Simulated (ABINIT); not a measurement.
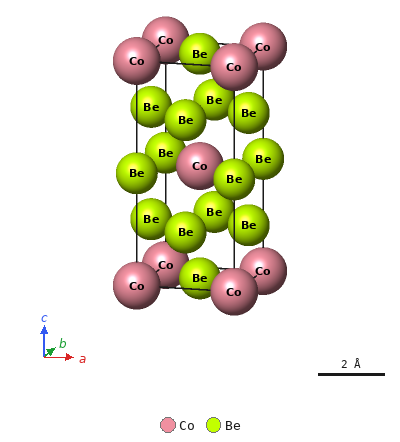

The structure as given in the input (spheres-only view of the cell 2 times as large as that of the calculation, set on its symmetry axes, seen slightly off an axis). An atom can appear more than once, as a periodic image.

**Hubbard response calculation of Be3Co (part 1 of 4)**

System: Be3Co (I4/mmm, 4 atoms in the cell).
Method: Kohn-Sham DFT of a periodic cell, LDA, DFT+U, JTH PAW LDA v2.0, spin-polarised (ABINIT 10.8.3).

The structure derives from a Materials Project entry.

Input file:
```
# Datasets
ndtset 3

# Pseudopotentials
pp_dirpath "./"
pseudos "Co.LDA_PW-JTH.xml, Be.LDA_PW-JTH.xml"

# Structure
structure "poscar:POSCAR"
natom 4

# Plane-wave basis
ecut 707.496042 eV
pawecutdg 48.0

# k points
kptopt 2
ngkpt 2 2 2
nshiftk 1
shiftk 0.0 0.0 0.0

# Exchange and correlation
ixc 7

# Bands and occupations
nband 19
occopt 6
tsmear 0.136 eV

# Spin
nsppol 2
spinat
     0.0000000000     0.0000000000     2.0000000000
     0.0000000000     0.0000000000     0.0000000000
     0.0000000000     0.0000000000     0.0000000000
     0.0000000000     0.0000000000     0.0000000000
nsym 1

# DFT+U
usepawu 1
lpawu 2 -1
upawu 0.0 0.0 eV
jpawu 0.0 0.0 eV
dmatpuopt 2

# SCF cycle
nstep 120
tolvrs 1.0e-9

# Output
prteig 0
prtebands 0
prtden 0
prtwf 0

# Linear response
irdwfk 1
macro_uj 1
pawujat 1
pawujv1 -0.1 eV
pawujv2 0.05 eV
pawujv3 0.1 eV
```

File POSCAR:
```
Be3Co
1.0
   -1.5462136300      1.5462136300      3.4937730100
    1.5462136300     -1.5462136300      3.4937730100
    1.5462136300      1.5462136300     -3.4937730100
Co Be
1 3
Direct
    0.0000000000      0.0000000000      0.0000000000  Co
    0.5000000000      0.5000000000      0.0000000000  Be
    0.2500000000      0.7500000000      0.5000000000  Be
    0.7500000000      0.2500000000      0.5000000000  Be
```

File gs.abi:
```
# Pseudopotentials
pp_dirpath "./"
pseudos "Co.LDA_PW-JTH.xml, Be.LDA_PW-JTH.xml"

# Structure
structure "poscar:POSCAR"
natom 4

# Plane-wave basis
ecut 707.496042 eV
pawecutdg 48.0

# k points
kptopt 2
ngkpt 2 2 2
nshiftk 1
shiftk 0.0 0.0 0.0

# Exchange and correlation
ixc 7

# Bands and occupations
nband 19
occopt 6
tsmear 0.136 eV

# Spin
nsppol 2
spinat
     0.0000000000     0.0000000000     2.0000000000
     0.0000000000     0.0000000000     0.0000000000
     0.0000000000     0.0000000000     0.0000000000
     0.0000000000     0.0000000000     0.0000000000
nsym 1

# DFT+U
usepawu 1
lpawu 2 -1
upawu 0.0 0.0 eV
jpawu 0.0 0.0 eV
dmatpuopt 2

# SCF cycle
nstep 120
tolvrs 1.0e-9

# Output
prteig 0
prtebands 0
prtden 0
```

Run on 1 thread of Intel Xeon (Granite Rapids), 32 GiB of memory available, shared host.

Launched with:
```bash
abinit gs.abi > log 2>&1
ln -s gso_WFK runi_DS1_WFK
ln -s gso_WFK runi_DS2_WFK
ln -s gso_WFK runi_DS3_WFK
abinit run.abi > log 2>&1
lruj runo_DS1_LRUJ.nc runo_DS2_LRUJ.nc runo_DS3_LRUJ.nc > lruj.log 2>&1
```

Log:
```
.Version 10.8.3 of ABINIT
 DATASET    1 : space group P1 (#  1); Bravais aP (primitive triclinic)
================================================================================
 Values of the parameters that define the memory need for DATASET  1.
     intxc =       0    ionmov =       0      iscf =      17    lmnmax =      18
     lnmax =       6     mgfft =      36  mpssoang =       3    mqgrid =    3001
     natom =       4  nloc_mem =       2    nspden =       2   nspinor =       1
    nsppol =       2      nsym =       1    n1xccc =       1    ntypat =       2
    occopt =       6   xclevel =       1
       mpw =         730          nfft =       46656          nkpt =           8
 PAW method is used; the additional fine FFT grid is defined by:
   mgfftf=        50    nfftf =    125000
================================================================================
================================================================================

 DATASET    2 : space group P1 (#  1); Bravais aP (primitive triclinic)
================================================================================
 Values of the parameters that define the memory need for DATASET  2.
     intxc =       0    ionmov =       0      iscf =      17    lmnmax =      18
     lnmax =       6     mgfft =      36  mpssoang =       3    mqgrid =    3001
     natom =       4  nloc_mem =       2    nspden =       2   nspinor =       1
    nsppol =       2      nsym =       1    n1xccc =       1    ntypat =       2
    occopt =       6   xclevel =       1
       mpw =         730          nfft =       46656          nkpt =           8
 PAW method is used; the additional fine FFT grid is defined by:
   mgfftf=        50    nfftf =    125000
================================================================================
================================================================================

 DATASET    3 : space group P1 (#  1); Bravais aP (primitive triclinic)
================================================================================
 Values of the parameters that define the memory need for DATASET  3.
     intxc =       0    ionmov =       0      iscf =      17    lmnmax =      18
     lnmax =       6     mgfft =      36  mpssoang =       3    mqgrid =    3001
     natom =       4  nloc_mem =       2    nspden =       2   nspinor =       1
    nsppol =       2      nsym =       1    n1xccc =       1    ntypat =       2
    occopt =       6   xclevel =       1
       mpw =         730          nfft =       46656          nkpt =           8
 PAW method is used; the additional fine FFT grid is defined by:
   mgfftf=        50    nfftf =    125000
================================================================================
================================================================================

--------------------------------------------------------------------------------
------------- Echo of variables that govern the present computation ------------
--------------------------------------------------------------------------------
 -outvars: echo values of preprocessed input variables --------
            acell      1.0000000000E+00  1.0000000000E+00  1.0000000000E+00 Bohr
              amu      5.89332000E+01  9.01218200E+00
         atvshift1      -0.00367   -0.00367   -0.00367   -0.00367   -0.00367
                        -0.00367   -0.00367   -0.00367   -0.00367   -0.00367
                         0.00000    0.00000    0.00000    0.00000    0.00000
                         0.00000    0.00000    0.00000    0.00000    0.00000
                         0.00000    0.00000    0.00000    0.00000    0.00000
                         0.00000    0.00000    0.00000    0.00000    0.00000
                         0.00000    0.00000    0.00000    0.00000    0.00000
                         0.00000    0.00000    0.00000    0.00000    0.00000
         atvshift2       0.00184    0.00184    0.00184    0.00184    0.00184
                         0.00184    0.00184    0.00184    0.00184    0.00184
                         0.00000    0.00000    0.00000    0.00000    0.00000
                         0.00000    0.00000    0.00000    0.00000    0.00000
                         0.00000    0.00000    0.00000    0.00000    0.00000
                         0.00000    0.00000    0.00000    0.00000    0.00000
                         0.00000    0.00000    0.00000    0.00000    0.00000
                         0.00000    0.00000    0.00000    0.00000    0.00000
         atvshift3       0.00367    0.00367    0.00367    0.00367    0.00367
                         0.00367    0.00367    0.00367    0.00367    0.00367
                         0.00000    0.00000    0.00000    0.00000    0.00000
                         0.00000    0.00000    0.00000    0.00000    0.00000
                         0.00000    0.00000    0.00000    0.00000    0.00000
                         0.00000    0.00000    0.00000    0.00000    0.00000
                         0.00000    0.00000    0.00000    0.00000    0.00000
                         0.00000    0.00000    0.00000    0.00000    0.00000
           diemix      4.50000000E-01
             ecut      2.60000000E+01 Hartree
           irdwfk           1
              ixc           7
           jdtset        1    2    3
           kptopt           2
         kptrlatt        2    0    0      0    2    0      0    0    2
          kptrlen      1.16876812E+01
            lpawu           2      -1
         macro_uj        1
            natom           4
            nband          19
        natvshift        5
           ndtset           3
            ngfft          36      36      36
          ngfftdg          50      50      50
             nkpt           8
           nspden           2
           nsppol           2
            nstep         120
             nsym           1
           ntypat           2
           occopt           6
        pawecutdg      4.80000000E+01 Hartree
           pawujv1    -3.6749322176E-03 Hartree
           pawujv2     1.8374661088E-03 Hartree
           pawujv3     3.6749322176E-03 Hartree
           prtden           0
        prtebands           0
           prteig           0
            prtwf           0
            rprim     -2.9219202928E+00  2.9219202928E+00  6.6022741350E+00
                       2.9219202928E+00 -2.9219202928E+00  6.6022741350E+00
                       2.9219202928E+00  2.9219202928E+00 -6.6022741350E+00
          spgroup           1
           spinat      0.0000000000E+00  0.0000000000E+00  2.0000000000E+00
                       0.0000000000E+00  0.0000000000E+00  0.0000000000E+00
                       0.0000000000E+00  0.0000000000E+00  0.0000000000E+00
                       0.0000000000E+00  0.0000000000E+00  0.0000000000E+00
           tolvrs      1.00000000E-09
           tsmear      4.99790782E-03 Hartree
            typat      1  2  2  2
          usepawu           1
           useylm           1
           xangst      0.0000000000E+00  0.0000000000E+00  0.0000000000E+00
                      -8.3923975739E-17  2.4402529563E-17  3.4937730100E+00
                       1.5462136300E+00  5.4163252651E-17  1.7468865050E+00
                       5.4163252651E-17  1.5462136300E+00  1.7468865050E+00
            xcart      0.0000000000E+00  0.0000000000E+00  0.0000000000E+00
                      -1.5859332954E-16  4.6114097654E-17  6.6022741350E+00
                       2.9219202928E+00  1.0235371360E-16  3.3011370675E+00
                       1.0235371360E-16  2.9219202928E+00  3.3011370675E+00
             xred      0.0000000000E+00  0.0000000000E+00  0.0000000000E+00
                       5.0000000000E-01  5.0000000000E-01 -1.9247484636E-17
                       2.5000000000E-01  7.5000000000E-01  5.0000000000E-01
                       7.5000000000E-01  2.5000000000E-01  5.0000000000E-01
            znucl       27.00000    4.00000

================================================================================

 chkinp: Checking input parameters for consistency, jdtset=   1.

 chkinp: Checking input parameters for consistency, jdtset=   2.

 chkinp: Checking input parameters for consistency, jdtset=   3.

================================================================================
== DATASET  1 ==================================================================

--- !DatasetInfo
iteration_state: {dtset: 1, }
dimensions: {natom: 4, nkpt: 8, mband: 19, nsppol: 2, nspinor: 1, nspden: 2, mpw: 730, }
cutoff_energies: {ecut:  26.0, pawecutdg:  48.0, }
electrons: {nelect:   2.90000000E+01, charge:   0.00000000E+00, occopt:   6.00000000E+00, tsmear:   4.99790782E-03, }
meta: {optdriver: 0, ionmov: 0, optcell: 0, iscf: 17, paral_kgb: 0, }
...

 Exchange-correlation functional for the present dataset will be:
  LDA: Perdew-Wang 92 LSD fit to Ceperley-Alder data - ixc=7
  J.P.Perdew and Y.Wang, PRB 45, 13244 (1992)

 Real(R)+Recip(G) space primitive vectors, cartesian coordinates (Bohr,Bohr^-1):
 R(1)= -2.9219203  2.9219203  6.6022741  G(1)=  0.0000000  0.1711203  0.0757315
 R(2)=  2.9219203 -2.9219203  6.6022741  G(2)=  0.1711203  0.0000000  0.0757315
 R(3)=  2.9219203  2.9219203 -6.6022741  G(3)=  0.1711203  0.1711203  0.0000000
 Unit cell volume ucvol=  2.2547078E+02 bohr^3
 Angles (23,13,12)=  1.35933539E+02  1.35933539E+02  6.40831023E+01 degrees

 Coarse grid specifications (used for wave-functions):

 getcut: wavevector=  0.0000  0.0000  0.0000  ngfft=  36  36  36
         ecut(hartree)=     26.000   => boxcut(ratio)=   2.01370

 Fine grid specifications (used for densities):

 getcut: wavevector=  0.0000  0.0000  0.0000  ngfft=  50  50  50
         ecut(hartree)=     48.000   => boxcut(ratio)=   2.05834

--- Pseudopotential description ------------------------------------------------
- pspini: atom type   1  psp file is ./Co.LDA_PW-JTH.xml
 Pseudopotential format is: paw10
 basis_size (lnmax)=  6 (lmn_size= 18), orbitals=   0   0   1   1   2   2
 Spheres core radius: rc_sph= 2.10903434
 Shapefunction is SIN type: shapef(r)=[sin(pi*r/rshp)/(pi*r/rshp)]**2
 Radius for shape functions =  1.60384542
 Compensation charge density is not taken into account in XC energy/potential

- pspini: atom type   2  psp file is ./Be.LDA_PW-JTH.xml
 Pseudopotential format is: paw10
 basis_size (lnmax)=  4 (lmn_size=  8), orbitals=   0   0   1   1
 Spheres core radius: rc_sph= 1.60727588
 Shapefunction is SIN type: shapef(r)=[sin(pi*r/rshp)/(pi*r/rshp)]**2
 Radius for shape functions =  1.40108027
 Compensation charge density is not taken into account in XC energy/potential

   7.56985796E+02                                ecore*ucvol(ha*bohr**3)
--------------------------------------------------------------------------------

-inwffil : will read wavefunctions from disk file runi_DS1_WFK

 ******************************************
 DFT+U Method used: FLL
 ******************************************

================================================================================

--- !BeginCycle
iteration_state: {dtset: 1, }
solver: {iscf: 17, nstep: 120, nline: 4, wfoptalg: 10, }
tolerances: {tolvrs: 1.00E-09, }
...

     iter   Etot(hartree)      deltaE(h)  residm     nres2   difmagsph maxmagsph
 ETOT  1  -190.41357219360    -1.904E+02 2.415E-05 6.577E-02 1.058E+00 1.058E+00
 ETOT  2  -190.41359416848    -2.197E-05 2.107E-05 1.155E-01 1.483E-03 1.056E+00
 ETOT  3  -190.41353361822     6.055E-05 3.757E-05 2.994E-04 7.626E-04 1.057E+00
 ETOT  4  -190.41353506166    -1.443E-06 1.380E-05 1.867E-04 1.198E-04 1.057E+00
 ETOT  5  -190.41353489920     1.625E-07 2.485E-05 3.151E-05 4.432E-05 1.057E+00
 ETOT  6  -190.41353486772     3.148E-08 1.435E-05 3.464E-06 5.357E-05 1.057E+00
 ETOT  7  -190.41353486584     1.871E-09 1.929E-05 2.170E-07 1.500E-05 1.057E+00
 ETOT  8  -190.41353486605    -2.085E-10 1.218E-05 7.540E-08 3.482E-06 1.057E+00
 ETOT  9  -190.41353486600     5.355E-11 1.642E-05 2.194E-09 1.847E-06 1.057E+00
 ETOT 10  -190.41353486600    -1.648E-12 1.044E-05 7.746E-10 5.635E-08 1.057E+00

 At SCF step   10       nres2   =  7.75E-10 < tolvrs=  1.00E-09 =>converged.

 Cartesian components of stress tensor (hartree/bohr^3)
  sigma(1 1)=  4.26859749E-04  sigma(3 2)=  2.35300909E-11
  sigma(2 2)=  4.26859397E-04  sigma(3 1)= -3.87281721E-12
  sigma(3 3)= -1.94577920E-04  sigma(2 1)= -5.88617887E-12

--- !ResultsGS
iteration_state: {dtset: 1, }
comment   : Summary of ground state results
lattice_vectors:
- [ -2.9219203,   2.9219203,   6.6022741, ]
- [  2.9219203,  -2.9219203,   6.6022741, ]
- [  2.9219203,   2.9219203,  -6.6022741, ]
lattice_lengths: [   7.78879,    7.78879,    7.78879, ]
lattice_angles: [135.934, 135.934,  64.083, ] # degrees, (23, 13, 12)
lattice_volume:   2.2547078E+02
convergence: {deltae: -1.648E-12, res2:  7.746E-10, residm:  1.044E-05, diffor: null, }
etotal    :  -1.90413535E+02
entropy   :   0.00000000E+00
fermie    :   3.22208261E-01
cartesian_stress_tensor: # hartree/bohr^3
- [  4.26859749E-04,  -5.88617887E-12,  -3.87281721E-12, ]
- [ -5.88617887E-12,   4.26859397E-04,   2.35300909E-11, ]
- [ -3.87281721E-12,   2.35300909E-11,  -1.94577920E-04, ]
pressure_GPa:  -6.4642E+00
xred      :
- [  0.0000E+00,   0.0000E+00,   0.0000E+00, Co]
- [  5.0000E-01,   5.0000E-01,  -1.9247E-17, Be]
- [  2.5000E-01,   7.5000E-01,   5.0000E-01, Be]
- [  7.5000E-01,   2.5000E-01,   5.0000E-01, Be]
cartesian_forces: # hartree/bohr
- [ -7.59979114E-09,   6.77848897E-09,  -2.32492046E-09, ]
- [  2.09186863E-09,  -3.83107817E-09,  -3.37730706E-09, ]
- [  2.38215901E-09,  -1.44808206E-09,   3.60029221E-09, ]
- [  3.12576351E-09,  -1.49932873E-09,   2.10193531E-09, ]
force_length_stats: {min:   4.05419735E-09, max:   1.04455729E-08, mean:   6.14304824E-09, }
...

 Integrated electronic and magnetization densities in atomic spheres:
 ------------------------------------------------------------------------------------------------------------
 Radius=ratsph(iatom), smearing ratsm=  0.0000. Diff(up-dn)=approximate z local magnetic moment.
    Atom    Radius    up_density   dn_density  Total(up+dn)  Diff(up-dn)
    1 Co   2.10903     8.373909     7.316897     15.690805     1.057012
    2 Be   1.60728     1.309758     1.319123      2.628882    -0.009365
    3 Be   1.60728     1.309596     1.317235      2.626831    -0.007639
    4 Be   1.60728     1.309596     1.317235      2.626831    -0.007639
 ------------------------------------------------------------------------------------------------------------
  Sum:                12.302859    11.270490     23.573349     1.032369
 Total magnetization (from the atomic spheres):                1.032369
 Total magnetization (exact up - dn):                          1.008441

 ---------- DFT+U DATA ---------------------------------------------------

 ====== For Atom     1, occupations for correlated orbitals. lpawu =   2
```

Time and hardware: the ABINIT run behind this (4 atoms in its input) took 33 s of wall time on one thread of Intel Xeon 6975P-C (Granite Rapids). The machine was shared with other jobs.
